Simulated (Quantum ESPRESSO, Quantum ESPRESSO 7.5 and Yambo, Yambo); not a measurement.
# Cu3N (Pm-3m): a GW run with a negative gap

Aim: the G0W0 gap of Cu3N (Pm-3m).

Program: Quantum ESPRESSO 7.5 and Yambo 5.3.0. Level of theory: PBE and many-body steps on it, plane waves. Results are calculated unless marked as measured.

The database entry behind the starting cell differs from later determinations by our own check (0.1 to 0.3 % short, probably kX units), so it need not match the best structure at ambient conditions.

In doubt: a PseudoDojo file used here is known to give poor structures and forces, which bears on pressures, cells, forces and phonons.

**1. Set-up**

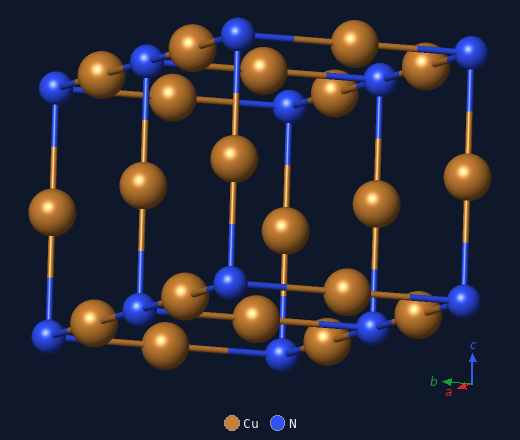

Start, viewed from a free direction; copper orange, nitrogen blue. 2×1×1 cells are drawn. Some periodic images of atoms are drawn too.

The cell and positions come from the Crystallography Open Database and are kept as given unless a step says otherwise.

**2. Ground state**

This step: Quantum ESPRESSO 7.5; DFT, PBE, plane waves, norm-conserving pseudopotentials.

The ground-state density comes first.

The input, pw.in:

```
&control
  calculation = 'scf'
  prefix = 'x'
  outdir = 'o'
  pseudo_dir = 'pseudo'
/
&system
  ibrav = 0
  nat = 4
  ntyp = 2
  ecutwfc = 84.0
  nbnd = 37
  force_symmorphic = .true.
/
&electrons
  conv_thr = 1e-10
  electron_maxstep = 80
  mixing_beta = 0.5
/
ATOMIC_SPECIES
  Cu 63.546 Cu.upf
  N 14.007 N.upf
CELL_PARAMETERS angstrom
  3.8070000000 0.0000000000 0.0000000000
  0.0000000000 3.8070000000 0.0000000000
  0.0000000000 0.0000000000 3.8070000000
ATOMIC_POSITIONS crystal
  Cu 0.5000000000 0.0000000000 0.0000000000
  Cu 0.0000000000 0.5000000000 0.0000000000
  Cu 0.0000000000 0.0000000000 0.5000000000
  N 0.0000000000 0.0000000000 0.0000000000
K_POINTS automatic
  6 6 6 0 0 0
```

Run with:

```bash
$ OMP_NUM_THREADS=1 mpirun -n 4 pw.x -nk 4 -in pw.in > pw.out
```

The log of the run:

```text
Program PWSCF v.7.5 starts

     This program is part of the open-source Quantum ESPRESSO suite
     for quantum simulation of materials; please cite
         "P. Giannozzi et al., J. Phys.:Condens. Matter 21 395502 (2009);
         "P. Giannozzi et al., J. Phys.:Condens. Matter 29 465901 (2017);
         "P. Giannozzi et al., J. Chem. Phys. 152 154105 (2020);
     in publications or presentations arising from this work. More details at
     Message from routine setup:
[...]
The total energy is the sum of the following terms:
     one-electron contribution =    -836.13914202 Ry
     hartree contribution      =     443.85284221 Ry
     xc contribution           =    -146.05522378 Ry
     ewald contribution        =    -619.96559687 Ry

     convergence has been achieved in  13 iterations

     XML data file, charge density, pseudopotentials, collected wavefunctions

=------------------------------------------------------------------------------=
   JOB DONE.
=------------------------------------------------------------------------------=
[key lines of the parts left out:]
!    total energy              =   -1158.30712046 Ry
```

Wall time 16 s (4 MPI ranks of Arm Neoverse V2, shared host); peak memory 0.33 GiB; 63 s of CPU time.

This step gave:

```
total energy               : -15759.5712 eV
gap                        : 0.1586 eV
k of the valence top       : -0.5, -0.5, -0.5
k of the conduction bottom : 0, -0.5, -0.5
least direct gap           : 0.6828 eV
```

The gap is indirect, with the least direct gap 0.52 eV higher.

**3. Bands along the symmetry lines**

Levels along a band path, at the cheap level, show where the edges lie and whether the meshes to come will hold them.

The input, pw.in:

```
&control
  calculation = 'bands'
  prefix = 'x'
  outdir = 'o'
  pseudo_dir = 'pseudo'
/
&system
  ibrav = 0
  nat = 4
  ntyp = 2
  ecutwfc = 84.0
  nbnd = 37
  force_symmorphic = .true.
/
&electrons
  conv_thr = 1e-9
  electron_maxstep = 80
  diago_full_acc = .true.
  diago_thr_init = 5e-6
/
ATOMIC_SPECIES
  Cu 63.546 Cu.upf
  N 14.007 N.upf
CELL_PARAMETERS angstrom
  3.8070000000 0.0000000000 0.0000000000
  0.0000000000 3.8070000000 0.0000000000
  0.0000000000 0.0000000000 3.8070000000
ATOMIC_POSITIONS crystal
  Cu 0.5000000000 0.0000000000 0.0000000000
  Cu 0.0000000000 0.5000000000 0.0000000000
  Cu 0.0000000000 0.0000000000 0.5000000000
  N 0.0000000000 0.0000000000 0.0000000000
K_POINTS crystal
  50
  0.00000000 0.00000000 0.00000000 1
  0.00000000 0.06250000 0.00000000 1
  0.00000000 0.12500000 0.00000000 1
  0.00000000 0.18750000 0.00000000 1
  0.00000000 0.25000000 0.00000000 1
  0.00000000 0.31250000 0.00000000 1
  0.00000000 0.37500000 0.00000000 1
  0.00000000 0.43750000 0.00000000 1
  0.00000000 0.50000000 0.00000000 1
  0.06250000 0.50000000 0.00000000 1
  0.12500000 0.50000000 0.00000000 1
  0.18750000 0.50000000 0.00000000 1
  0.25000000 0.50000000 0.00000000 1
  0.31250000 0.50000000 0.00000000 1
  0.37500000 0.50000000 0.00000000 1
  0.43750000 0.50000000 0.00000000 1
  0.50000000 0.50000000 0.00000000 1
  0.43750000 0.43750000 0.00000000 1
  0.37500000 0.37500000 0.00000000 1
  0.31250000 0.31250000 0.00000000 1
  0.25000000 0.25000000 0.00000000 1
  0.18750000 0.18750000 0.00000000 1
  0.12500000 0.12500000 0.00000000 1
  0.06250000 0.06250000 0.00000000 1
  0.00000000 0.00000000 0.00000000 1
  0.06250000 0.06250000 0.06250000 1
  0.12500000 0.12500000 0.12500000 1
  0.18750000 0.18750000 0.18750000 1
  0.25000000 0.25000000 0.25000000 1
  0.31250000 0.31250000 0.31250000 1
  0.37500000 0.37500000 0.37500000 1
  0.43750000 0.43750000 0.43750000 1
  0.50000000 0.50000000 0.50000000 1
  0.43750000 0.50000000 0.43750000 1
  0.37500000 0.50000000 0.37500000 1
  0.31250000 0.50000000 0.31250000 1
  0.25000000 0.50000000 0.25000000 1
  0.18750000 0.50000000 0.18750000 1
  0.12500000 0.50000000 0.12500000 1
  0.06250000 0.50000000 0.06250000 1
  0.00000000 0.50000000 0.00000000 1
  0.50000000 0.50000000 0.50000000 1
  0.50000000 0.50000000 0.43750000 1
  0.50000000 0.50000000 0.37500000 1
  0.50000000 0.50000000 0.31250000 1
  0.50000000 0.50000000 0.25000000 1
  0.50000000 0.50000000 0.18750000 1
  0.50000000 0.50000000 0.12500000 1
  0.50000000 0.50000000 0.06250000 1
  0.50000000 0.50000000 0.00000000 1
```

The log of the run:

```text
[banner, memory and clock lines left out]
Program PWSCF v.7.5 starts

     Atomic positions and unit cell read from directory:
     o/x.save/

     Message from routine setup:
     using ibrav=0 with symmetry is DISCOURAGED, use correct ibrav instead

     G-vector sticks info

     bravais-lattice index     =            0
     lattice parameter (alat)  =       7.1942  a.u.
     unit-cell volume          =     372.3447 (a.u.)^3
     number of atoms/cell      =            4
     number of atomic types    =            2
     number of electrons       =        62.00
[...]
k = 0.5000 0.5000 0.0625 (  4804 PWs)   bands (ev):

  -100.8970-100.8970-100.8970 -58.5488 -58.5268 -58.5089 -58.2273 -58.2140
[...]
15.3273  16.3383  16.3383  19.8095  19.8095

          k = 0.5000 0.5000 0.0000 (  4812 PWs)   bands (ev):

  -100.8970-100.8970-100.8970 -58.5475 -58.5282 -58.5089 -58.2274 -58.2108
[...]
8.5110   8.5110   8.6803   8.6803   8.7296   8.8138   8.8537   8.8537
     9.2571   9.2992   9.3017   9.6329  10.6498  10.6498  10.9993  11.8576
    15.1861  16.4776  16.4776  19.8555  19.8555

     XML data file, pseudopotentials, collected wavefunctions
```

Elapsed: 7.2 s, on 4 MPI ranks; peak memory 0.26 GiB.

Numbers from this step:

- gap: 0.1586 eV
- k of the valence top: 0.5, 0.5, 0.5
- k of the conduction bottom: 0.5, 0.5, 0
- least direct gap: 0.6786 eV

The gap is 0.159 eV, as in the run before at this level.

**4. G0W0**

This step: Yambo 5.3.0; G0W0 on PBE, plane waves, norm-conserving pseudopotentials.

Now the one-shot GW correction: screening in the RPA, then the self-energy of the levels asked for.

The input, gw3.in:

```
HF_and_locXC
gw0
dyson
ppa
em1d
rim_cut
RandQpts= 1000000
RandGvec= 1 RL
EXXRLvcs= 84 Ry
VXCRLvcs= 336 Ry
Chimod= "HARTREE"
% BndsRnXp
 1 | 89 |
%
NGsBlkXp= 7.5 Ry
% LongDrXp
 1 | 1 | 1 |
%
% GbndRnge
 1 | 89 |
%
DysSolver= "n"
ExtendOut
PPAPntXp= 27.21138 eV
% QPkrange
 10 | 10 | 30 | 33 |
 6 | 6 | 30 | 33 |
 9 | 9 | 30 | 33 |
 1 | 1 | 30 | 33 |
%
```

Run with:

```bash
$ OMP_NUM_THREADS=1 mpirun -n 4 yambo -F gw3.in -J gw3 -C gw3 > gw3.log
```

The log of the run:

```text
 Yambo, version 5.3.0

 [02] CORE Variables Setup
 =========================

  [... cell, symmetries and grids as in the set-up ...]

  [02.05] Energies & Occupations
  ==============================

  [X] === General ===
  [X] Electronic Temperature                        :  0.000000  0.000000 [eV K]
  [X] Bosonic    Temperature                        :  0.000000  0.000000 [eV K]
  [X] Finite Temperature mode                       : no
  [X] El. density                                   :  0.11237E+25 [cm-3]
  [X] Fermi Level                                   :  11.69899 [eV]

  [X] === Gaps and Widths ===
  [X] Conduction Band Min                           :  0.158568 [eV]
  [X] Valence Band Max                              :  0.000000 [eV]
  [X] Filled Bands                                  :  31
  [X] Empty Bands                                   :   32   89
  [X] Direct Gap                                    :  0.682450 [eV]
  [X] Direct Gap localized at k                     :   9
  [X] Indirect Gap                                  :  0.158568 [eV]
  [X] Indirect Gap between kpts                     :  10   6
  [X] Last valence band width                       :  1.706758 [eV]
  [X] 1st conduction band width                     :  2.337703 [eV]

 [03] Transferred momenta grid and indexing
 ==========================================

 IBZ Q-points                                      :  10
 BZ  Q-points                                      :   64

 K/Q-points units:
 rlu = crystal or reduced units; cc = cartesian coordinates; iku = interal k-units

 Q [ 1]         [rlu]:  0.000000  0.000000  0.000000
 Q [ 2]         [rlu]:  0.000000  0.000000  0.250000
 Q [ 3]         [rlu]:  0.000000  0.000000 -0.500000
[...]
Q [ 8]         [rlu]:  0.250000  0.250000 -0.500000
 Q [ 9]         [rlu]:  0.250000 -0.500000 -0.500000
 Q [10]         [rlu]: -0.500000 -0.500000 -0.500000

 [04] Coloumb potential Random Integration (RIM)
 ===============================================

  [04.01] RIM initialization
  ==========================

  * Diagonal components only detected *

  8 x (sBL volume)        :  0.083273 [a.u.]
  sBZ random points       :  1000000
  Points outside the sBZ  :   7992674
  RL volume               :  0.666184 [a.u.]
  Integrated volume       :  0.666795 [a.u.]

  [04.02] RIM integrals
  =====================

  Gamma point sphere radius             :  0.079211 [a.u.]
  Points outside the sphere             :   799758
  [Int_sBZ(q=0) 1/q^2]*(Vol_sBZ)^(-1/3) =:  7.677921
                                 should be <:  7.795600

  Summary of Coulomb integrals for non-metallic bands |Q|[au] RIM/Bare

  Q [1] 0.100000E-4 0.984904 * Q [2] 0.218342 1.050352
  Q [4] 0.308783 1.048056 * Q [7] 0.378180 1.034451
  Q [3] 0.436685 1.019613 * Q [5] 0.488229 1.017752
  Q [8] 0.534828 1.015471 * Q [6] 0.617566 1.012155
[...]
NLCC RL compoments                               :   38641

 [xc] E_xc :  -55.53036 [Ha]
      E_xc :  -111.0607 [Ry]

  Local XC kind (lXC) : Perdew, Burke & Ernzerhof(X)+Perdew, Burke & Ernzerhof(C)
  Non-Local XC kind (nlXC) : Hartree-Fock

  Corrections @ K [1] :  [eV]
 <30|nlXC|30> = -41.69914 -0.14860E-16 <30|lXC|30> = -32.94112 -0.75527E-15
 <31|nlXC|31> = -41.09257 -0.83821E-17 <31|lXC|31> = -32.69490 -0.37763E-15
 <32|nlXC|32> = -24.60291 -0.34847E-17 <32|lXC|32> = -27.40885 -0.37763E-15
[...]
Corrections @ K [6] :  [eV]
[...]
Corrections @ K [9] :  [eV]
[...]
Corrections @ K [10] :  [eV]
[...]
<32|nlXC|32> = -6.723706 -0.77966E-18 <32|lXC|32> = -9.914492  0.47204E-16
 <33|nlXC|33> = -6.723602  0.27382E-17 <33|lXC|33> = -9.914488 -0.22865E-16

  [07.01] Hartree-Fock occupations report
  =======================================

  [Hartree-Fock] === General ===
  [Hartree-Fock] Electronic Temperature             :  0.000000  0.000000 [eV K]
  [Hartree-Fock] Bosonic    Temperature             :  0.000000  0.000000 [eV K]
  [Hartree-Fock] Finite Temperature mode            : no
  [Hartree-Fock] El. density                        :  0.11237E+25 [cm-3]
  [Hartree-Fock] Fermi Level                        :  11.69899 [eV]

  [Hartree-Fock] === Gaps and Widths ===
  [Hartree-Fock] Conduction Band Min                :  1.467514 [eV]
  [Hartree-Fock] Valence Band Max                   : -0.405407 [eV]
  [Hartree-Fock] Filled Bands                       :  31
  [Hartree-Fock] Empty Bands                        :   32   89
  [Hartree-Fock] Direct Gap                         :  2.823369 [eV]
  [Hartree-Fock] Direct Gap localized at k          :   8
  [Hartree-Fock] Indirect Gap                       :  1.872920 [eV]
  [Hartree-Fock] Indirect Gap between kpts          :   8   2
  [Hartree-Fock] Last valence band width            :  9.699022 [eV]
  [Hartree-Fock] 1st conduction band width          :  2.453722 [eV]

 [08] Dyson equation: Newton solver
 ==================================

  [08.01] G0W0 (W PPA)
  ====================

  [  GW  ] Bands range     :    1   89
  [GW/PPA] G damping       :  0.100000 [eV]

  QP @ state[ 1 ] K range:  1  1
  QP @ state[ 1 ] b range:   30   33
  QP @ state[ 2 ] K range:   6   6
  QP @ state[ 2 ] b range:   30   33
  QP @ state[ 3 ] K range:   9  10
  QP @ state[ 3 ] b range:   30   33

   Sc/G bands                                       :    1   89
   Sc/G damping                                     :  0.100000 ev
   Sc bands terminator                              : no
   Sx RL components                                 :   5041

   QP @ state[ 1 ] K range                          :  1  1
   QP @ state[ 1 ] b range                          :   30   33
   QP @ state[ 2 ] K range                          :   6   6
   QP @ state[ 2 ] b range                          :   30   33
   QP @ state[ 3 ] K range                          :   9  10
   QP @ state[ 3 ] b range                          :   30   33
   GF energies kind                                 : Perdew, Burke & Ernzerhof(X)+Perdew, Burke & Ernzerhof(C)
   GF WF`s kind                                     : Perdew, Burke & Ernzerhof(X)+Perdew, Burke & Ernzerhof(C)
   Xs energies kind                                 : Perdew, Burke & Ernzerhof(X)+Perdew, Burke & Ernzerhof(C)
   Xs WF`s kind                                     : Perdew, Burke & Ernzerhof(X)+Perdew, Burke & Ernzerhof(C)

 [11] Game Over & Game summary
```

The G0W0 gap on the mesh is -0.101 eV.

**5. The gaps**

```tsv
run	starting gap (eV)	gap (eV)
G0W0	0.159	-0.101
```

**6. Summary of results**

```yaml
outcome: negative gap, no value to quote
settings: 4×4×4 mesh, 89 bands, screening to 102 eV
```

**Reading.** The lowest empty level came out 0.10 eV under the highest filled one. A one-shot correction keeps the start's filling, so a negative gap says that the order of the edge states has changed or that the run is at fault; it is no gap of the crystal. No run here shows the cause. The 4×4×4 mesh is coarse for this cell, which bears on the long-range parts of exchange and screening. A d shell, filled or nearly so, lies near the gap. One-shot GW converges very slowly in bands there, not always from below, and on a semilocal start the gap tends to come out low; starts rich in exact exchange can overshoot instead.

[Paths, hosts, dates, memory and timing lines, banners, echoed tables and standing remarks are left out of the program output.]

[Logs are printed without paths, hosts, clocks, repeated set-up lines and the standing remarks that a program may print on its own settings, such as how far it seeks lower states.]

[Runs of the session that timed out or met a known fault of the program may be left out.]

[Hosts, paths, dates, database ids (printed as entryN), source tags and the programs' standing remarks are cut or masked in the printed files.]
